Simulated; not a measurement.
# Collinear magnetic orders of Ba3NbFe3Si2O14

A self-consistent run ends on one state, which hangs on the start. Several orders of Ba3NbFe3Si2O14 are therefore started and their energies compared.

Method: PBEsol with U = 4.5 eV on Fe d; plane-wave spin-polarised DFT, collinear, default PAW files, self-consistent single point.

**Measured values to reproduce.**

“Magnetic and dielectric properties in the langasite-type compounds : A3BFe3D2O14 with A=Ba, Sr, Ca, B=Ta, Nb, Sb and D=Ge, Si” (2009, arxiv:0903.4950) reports for Ba3NbFe3Si2O14, langasite, by neutron powder diffraction (solid-state synthesised powder, 1.5 K): moment (ordered moment per Fe) 4.04 ± 0.05 μB.

Report form: the programs' logs are mostly left out.

In doubt: warnings of the run leave room for a lower electronic state (step 2), so energies may not be the lowest and differences between runs may mislead.

## 1. The structure

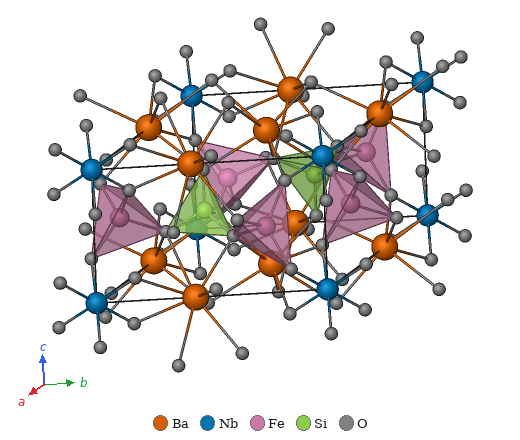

The cell as given, slightly off an axis (barium orange, niobium blue, iron pink, silicon green, oxygen grey). Some periodic images of atoms are drawn too.

## 2. Start 1: ferro +++

The first start has every moment pointing the same way.

File input.yaml:

```yaml
crystal:
  lattice:
    - [8.7042172136, 0.0, 0.0]
    - [-4.3521086068, 7.538073227, 0.0]
    - [0.0, 0.0, 5.319313]
  atoms:
    - { symbol: Ba, position: [0.571371, 0.571371, 0.0] }
    - { symbol: Ba, position: [0.428629, 0.0, 0.0] }
    - { symbol: Ba, position: [0.0, 0.428629, 0.0] }
    - { symbol: Nb, position: [0.0, 0.0, 0.0] }
    - { symbol: Fe, position: [0.0, 0.744486, 0.5], spin: 4.0 }
    - { symbol: Fe, position: [0.255514, 0.255514, 0.5], spin: 4.0 }
    - { symbol: Fe, position: [0.744486, 0.0, 0.5], spin: 4.0 }
    - { symbol: Si, position: [0.66666667, 0.33333333, 0.476524] }
    - { symbol: Si, position: [0.33333333, 0.66666667, 0.523476] }
    - { symbol: O, position: [0.175959, 0.698804, 0.6482] }
    - { symbol: O, position: [0.522845, 0.824041, 0.6482] }
    - { symbol: O, position: [0.477155, 0.301196, 0.3518] }
    - { symbol: O, position: [0.888137, 0.783373, 0.776393] }
    - { symbol: O, position: [0.33333333, 0.66666667, 0.220263] }
    - { symbol: O, position: [0.111863, 0.895236, 0.223607] }
    - { symbol: O, position: [0.301196, 0.477155, 0.6482] }
    - { symbol: O, position: [0.216627, 0.104764, 0.776393] }
    - { symbol: O, position: [0.104764, 0.216627, 0.223607] }
    - { symbol: O, position: [0.66666667, 0.33333333, 0.779737] }
    - { symbol: O, position: [0.824041, 0.522845, 0.3518] }
    - { symbol: O, position: [0.698804, 0.175959, 0.3518] }
    - { symbol: O, position: [0.783373, 0.888137, 0.223607] }
    - { symbol: O, position: [0.895236, 0.111863, 0.776393] }
magnetization:
  spin_polarized: true
kpoints:
  mp_grid: { grid: [4, 4, 4] }
hamiltonian:
  xc: pbesol
  hubbard: { sites: [{ species: Fe, l: d, u_eff: 4.5 }] }
scf:
  occupations: { method: fermi_dirac, width: 0.02 }
checkpoint:
  write: ground.run
  compress: false
  write_wavefunctions: false
  write_every: 100000
```

Command:

```console
dft run input.yaml --threads 32 --pin off --max-ram 143360MiB --backend cuda --events-out ev --progress --plain --runs-dir out
```

The job ended after 3 s (1 × NVIDIA GB200 with 32 threads of Arm Neoverse V2, shared host; peak memory 1.4 GiB).

Site moment by atom:

```tsv
atom	site moment (μB)
Ba1	0.01
Ba2	0.01
Ba3	0.01
Nb4	0.06
Fe5	3.76
Fe6	3.76
Fe7	3.76
Si8	0.01
Si9	0.01
O10	0.11
O11	0.11
O12	0.11
O13	0.16
O14	0.00
O15	0.16
O16	0.11
O17	0.16
O18	0.16
O19	0.00
O20	0.11
O21	0.11
O22	0.16
O23	0.16
```

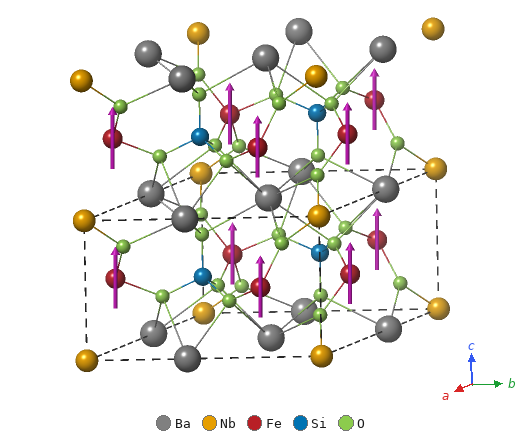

Site moment as arrows, the longest 3.76 μB. Up and down stand for the sign. Arrows give size and sign along the axis of quantisation, drawn up and down the page. Bonds to atoms that aren't drawn are left out. 1×1×2 cells are drawn. Some periodic images of atoms are drawn too.

The run ends ferromagnetic, with moments up to 3.76 μB.

## 3. Run 2 (ferri ++−)

Opposed moments come next; the k mesh has the same density, so that energies compare.

The shells start from the occupation matrices of the lowest run so far, in the hope that the orders share one orbital state.

Edit input.yaml of step 2 so:

```diff
@@ -12,3 +12,3 @@
     - { symbol: Fe, position: [0.255514, 0.255514, 0.5], spin: 4.0 }
-    - { symbol: Fe, position: [0.744486, 0.0, 0.5], spin: 4.0 }
+    - { symbol: Fe, position: [0.744486, 0.0, 0.5], spin: -4.0 }
     - { symbol: Si, position: [0.66666667, 0.33333333, 0.476524] }
@@ -35,5 +35,53 @@
   xc: pbesol
-  hubbard: { sites: [{ species: Fe, l: d, u_eff: 4.5 }] }
+  hubbard:
+    occupation_matrices:
+      a4_more:
+        matrix:
+          - [0.9941, -0.0029, -0.0017, -0.0001, -0.0002]
+          - [-0.0029, 0.9922, -0.0007, -0.0004, -0.0002]
+          - [-0.0017, -0.0007, 0.993, 0.0003, -0.0004]
+          - [-0.0001, -0.0004, 0.0003, 0.9949, 0.0012]
+          - [-0.0002, -0.0002, -0.0004, 0.0012, 0.9963]
+      a4_less:
+        matrix:
+          - [0.1811, 0.0524, 0.0302, -0.0032, -0.0055]
+          - [0.0524, 0.178, -0.0039, 0.0041, -0.008]
+          - [0.0302, -0.0039, 0.1825, -0.0128, 0.0041]
+          - [-0.0032, 0.0041, -0.0128, 0.1828, -0.0401]
+          - [-0.0055, -0.008, 0.0041, -0.0401, 0.1366]
+      a5_more:
+        matrix:
+          - [0.9941, 0.0029, -0.0017, -0.0001, 0.0002]
+          - [0.0029, 0.9922, 0.0007, 0.0004, -0.0002]
+          - [-0.0017, 0.0007, 0.993, 0.0003, 0.0004]
+          - [-0.0001, 0.0004, 0.0003, 0.9949, -0.0012]
+          - [0.0002, -0.0002, 0.0004, -0.0012, 0.9963]
+      a5_less:
+        matrix:
+          - [0.1811, -0.0524, 0.0302, -0.0032, 0.0055]
+          - [-0.0524, 0.178, 0.0039, -0.0041, -0.008]
+          - [0.0302, 0.0039, 0.1825, -0.0128, -0.0041]
+          - [-0.0032, -0.0041, -0.0128, 0.1828, 0.0401]
+          - [0.0055, -0.008, -0.0041, 0.0401, 0.1366]
+      a6_more:
+        matrix:
+          - [0.9941, 0.0, 0.0034, 0.0002, 0.0]
+          - [0.0, 0.9933, 0.0, 0.0, 0.0005]
+          - [0.0034, 0.0, 0.9918, -0.0005, 0.0]
+          - [0.0002, 0.0, -0.0005, 0.997, 0.0]
+          - [0.0, 0.0005, 0.0, 0.0, 0.9942]
+      a6_less:
+        matrix:
+          - [0.1811, 0.0, -0.0605, 0.0064, 0.0]
+          - [0.0, 0.1848, 0.0, 0.0, -0.0151]
+          - [-0.0605, 0.0, 0.1758, -0.0057, 0.0]
+          - [0.0064, 0.0, -0.0057, 0.1134, 0.0]
+          - [0.0, -0.0151, 0.0, 0.0, 0.206]
+    sites:
+      - { site: 4, l: d, u_eff: 4.5, starting_ns: [{ spin: up, occupation_matrix: a4_more }, { spin: down, occupation_matrix: a4_less }] }
+      - { site: 5, l: d, u_eff: 4.5, starting_ns: [{ spin: up, occupation_matrix: a5_more }, { spin: down, occupation_matrix: a5_less }] }
+      - { site: 6, l: d, u_eff: 4.5, starting_ns: [{ spin: up, occupation_matrix: a6_less }, { spin: down, occupation_matrix: a6_more }] }
 scf:
   occupations: { method: fermi_dirac, width: 0.02 }
+  lower_state_search: "off"
 checkpoint:
```

Wall time 3.2 s (1 × NVIDIA GB200 with 32 threads); peak memory 1.5 GiB; 23 s of CPU time.

Site moment by atom:

```tsv
atom	site moment (μB)
Ba1	0.00
Ba2	0.00
Ba3	0.00
Nb4	0.02
Fe5	3.75
Fe6	3.75
Fe7	-3.74
Si8	0.00
Si9	0.00
O10	0.11
O11	-0.10
O12	0.11
O13	0.13
O14	0.00
O15	0.14
O16	0.11
O17	0.14
O18	0.13
O19	0.00
O20	0.11
O21	-0.10
O22	-0.12
O23	-0.12
```

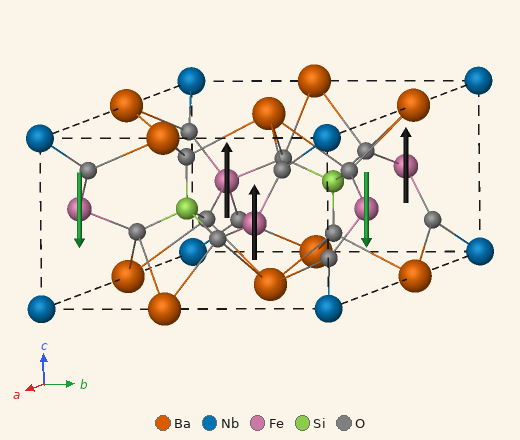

Site moment as arrows, the longest 3.75 μB. Up and down stand for the sign. Arrows give size and sign along the axis of quantisation, drawn up and down the page. The two directions have two colours. Bonds to atoms that aren't drawn are left out. Some periodic images of atoms are drawn too.

The run ends ferrimagnetic, with moments up to 3.75 μB, 3.24 meV an atom below the first run in free energy.

## 4. Order 3, typed as ferro +++

The density is converged from the given moments; the state reached depends on that start.

An open shell under U can end in several orbital states, so this order is run again from the occupation matrices of the lowest run so far.

File input.yaml:

```yaml
crystal:
  lattice:
    - [8.7042172136, 0.0, 0.0]
    - [-4.3521086068, 7.538073227, 0.0]
    - [0.0, 0.0, 5.319313]
  atoms:
    - { symbol: Ba, position: [0.571371, 0.571371, 0.0] }
    - { symbol: Ba, position: [0.428629, 0.0, 0.0] }
    - { symbol: Ba, position: [0.0, 0.428629, 0.0] }
    - { symbol: Nb, position: [0.0, 0.0, 0.0] }
    - { symbol: Fe, position: [0.0, 0.744486, 0.5], spin: 4.0 }
    - { symbol: Fe, position: [0.255514, 0.255514, 0.5], spin: 4.0 }
    - { symbol: Fe, position: [0.744486, 0.0, 0.5], spin: 4.0 }
    - { symbol: Si, position: [0.66666667, 0.33333333, 0.476524] }
    - { symbol: Si, position: [0.33333333, 0.66666667, 0.523476] }
    - { symbol: O, position: [0.175959, 0.698804, 0.6482] }
    - { symbol: O, position: [0.522845, 0.824041, 0.6482] }
    - { symbol: O, position: [0.477155, 0.301196, 0.3518] }
    - { symbol: O, position: [0.888137, 0.783373, 0.776393] }
    - { symbol: O, position: [0.33333333, 0.66666667, 0.220263] }
    - { symbol: O, position: [0.111863, 0.895236, 0.223607] }
    - { symbol: O, position: [0.301196, 0.477155, 0.6482] }
    - { symbol: O, position: [0.216627, 0.104764, 0.776393] }
    - { symbol: O, position: [0.104764, 0.216627, 0.223607] }
    - { symbol: O, position: [0.66666667, 0.33333333, 0.779737] }
    - { symbol: O, position: [0.824041, 0.522845, 0.3518] }
    - { symbol: O, position: [0.698804, 0.175959, 0.3518] }
    - { symbol: O, position: [0.783373, 0.888137, 0.223607] }
    - { symbol: O, position: [0.895236, 0.111863, 0.776393] }
magnetization:
  spin_polarized: true
kpoints:
  mp_grid: { grid: [4, 4, 4] }
hamiltonian:
  xc: pbesol
  hubbard:
    occupation_matrices:
      a4_more:
        matrix:
          - [0.9938, -0.0032, -0.0019, 0.0001, -0.0003]
          - [-0.0032, 0.9919, -0.0007, -0.0004, -0.0002]
          - [-0.0019, -0.0007, 0.9926, 0.0004, -0.0005]
          - [0.0001, -0.0004, 0.0004, 0.9947, 0.0013]
          - [-0.0003, -0.0002, -0.0005, 0.0013, 0.9961]
      a4_less:
        matrix:
          - [0.1829, 0.0537, 0.0319, -0.005, -0.0047]
          - [0.0537, 0.179, -0.004, 0.0036, -0.0076]
          - [0.0319, -0.004, 0.1839, -0.0133, 0.0039]
          - [-0.005, 0.0036, -0.0133, 0.183, -0.0417]
          - [-0.0047, -0.0076, 0.0039, -0.0417, 0.1385]
      a5_more:
        matrix:
          - [0.9938, 0.0032, -0.0019, 0.0001, 0.0003]
          - [0.0032, 0.9919, 0.0007, 0.0004, -0.0002]
          - [-0.0019, 0.0007, 0.9926, 0.0004, 0.0005]
          - [0.0001, 0.0004, 0.0004, 0.9947, -0.0013]
          - [0.0003, -0.0002, 0.0005, -0.0013, 0.9961]
      a5_less:
        matrix:
          - [0.1829, -0.0537, 0.0319, -0.005, 0.0047]
          - [-0.0537, 0.179, 0.004, -0.0036, -0.0076]
          - [0.0319, 0.004, 0.1839, -0.0133, -0.0039]
          - [-0.005, -0.0036, -0.0133, 0.183, 0.0417]
          - [0.0047, -0.0076, -0.0039, 0.0417, 0.1385]
      a6_more:
        matrix:
          - [0.9934, 0.0, 0.004, 0.0002, 0.0]
          - [0.0, 0.9927, 0.0, 0.0, 0.0007]
          - [0.004, 0.0, 0.9911, -0.0004, 0.0]
          - [0.0002, 0.0, -0.0004, 0.9969, 0.0]
          - [0.0, 0.0007, 0.0, 0.0, 0.9935]
      a6_less:
        matrix:
          - [0.1846, 0.0, -0.0646, 0.0066, 0.0]
          - [0.0, 0.187, 0.0, 0.0, -0.0151]
          - [-0.0646, 0.0, 0.1781, -0.0058, 0.0]
          - [0.0066, 0.0, -0.0058, 0.1138, 0.0]
          - [0.0, -0.0151, 0.0, 0.0, 0.2097]
    sites:
      - { site: 4, l: d, u_eff: 4.5, starting_ns: [{ spin: up, occupation_matrix: a4_more }, { spin: down, occupation_matrix: a4_less }] }
      - { site: 5, l: d, u_eff: 4.5, starting_ns: [{ spin: up, occupation_matrix: a5_more }, { spin: down, occupation_matrix: a5_less }] }
      - { site: 6, l: d, u_eff: 4.5, starting_ns: [{ spin: up, occupation_matrix: a6_more }, { spin: down, occupation_matrix: a6_less }] }
scf:
  occupations: { method: fermi_dirac, width: 0.02 }
  lower_state_search: "off"
checkpoint:
  write: ground.run
  compress: false
  write_wavefunctions: false
  write_every: 100000
```

Wall time 4 s (1 × NVIDIA GB200 with 32 threads); peak memory 1.5 GiB; 23 s of CPU time.

Site moment by atom:

```tsv
atom	site moment (μB)
Ba1	0.01
Ba2	0.01
Ba3	0.01
Nb4	0.06
Fe5	3.76
Fe6	3.76
Fe7	3.76
Si8	0.01
Si9	0.01
O10	0.11
O11	0.11
O12	0.11
O13	0.16
O14	0.00
O15	0.16
O16	0.11
O17	0.16
O18	0.16
O19	0.00
O20	0.11
O21	0.11
O22	0.16
O23	0.16
```

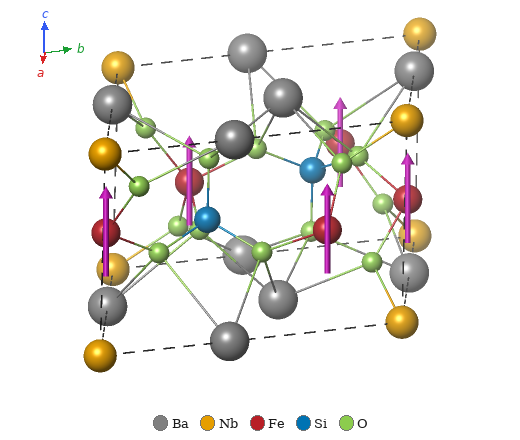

Site moment as arrows, the longest 3.76 μB. Up and down stand for the sign. Arrows give size and sign along the axis of quantisation, drawn up and down the page. Bonds to atoms that aren't drawn are left out. Some periodic images of atoms are drawn too.

The run ends ferromagnetic, with moments up to 3.76 μB.

It ends on the same state as the earlier run of this order.

## 5. Energies of the orders

Lowest of the starts tried; no proof of the ground state. Ranking, by row:

```tsv
typed order	final state	order kept	energy over the lowest (meV an atom)	energy (meV a magnetic atom)	largest moment (μB)	net moment (μB a cell)	atoms
ferri ++-	ferrimagnetic	yes	0	0	3.748	5	23
ferro +++	ferromagnetic	yes	3.241	24.85	3.756	15	23
```

## 6. What came out

- lowest state found: ferrimagnetic (typed ferri ++−)
- largest site moment in that state: 3.75 μB
- net moment a cell in that state: 5 μB
- next state: ferromagnetic, 24.8 meV a magnetic atom higher

**Reading.** Of the runs that finished, the ferrimagnetic state from the start «ferri ++−» lies lowest, with moments up to 3.75 μB, 25 meV a magnetic atom below the next, a ferromagnetic state. The moments on Fe change by no more than 1 % between the orders, so they keep their size. A coupling run on the lowest state with moments reads a negative rotation (-27 meV a cell at q = (0.00, 0.00, 0.00) of its cell, a point of a coarse mesh), so another order, collinear or not, may lie lower; for orders in the ranking the self-consistent energies outweigh this reading.

What this leaves open: Only 2 distinct collinear end states were compared; further patterns, canted and longer-period orders are not in the ranking. Computed site moments are spin alone, inside a sphere; measured ones hold the orbital part as well. The cell is a computed entry of a database, at its computed volume; whether it is the phase that this substance takes at low temperature was not checked, so the results belong to this structure alone. The program's own search for lower states was off in the run that this rests on.

Comparison with the measured values:

```
        quantity  measured  PBEsol with U = 4.5 eV on Fe d
moment (Fe) (μB)      4.04                   3.75 (-7.2 %)
```

Measured values from arxiv:0903.4950 (2009).

**Verdict.** The moment is off by -7.2 %. No cell relaxation is part of this session.

[Logs and program files are shortened in this print: banners, set-up blocks, solver, clock and traceback lines can be left out without a mark of their own.]

[Logs are printed without paths, hosts, clocks, repeated set-up lines and the standing remarks that a program may print on its own settings, such as how far it seeks lower states.]

[Hosts, paths, dates, database ids (printed as entryN), source tags and the programs' standing remarks are cut or masked in the printed files.]

[Where a cell is said to come from a database of computed structures, the database is the Materials Project.]
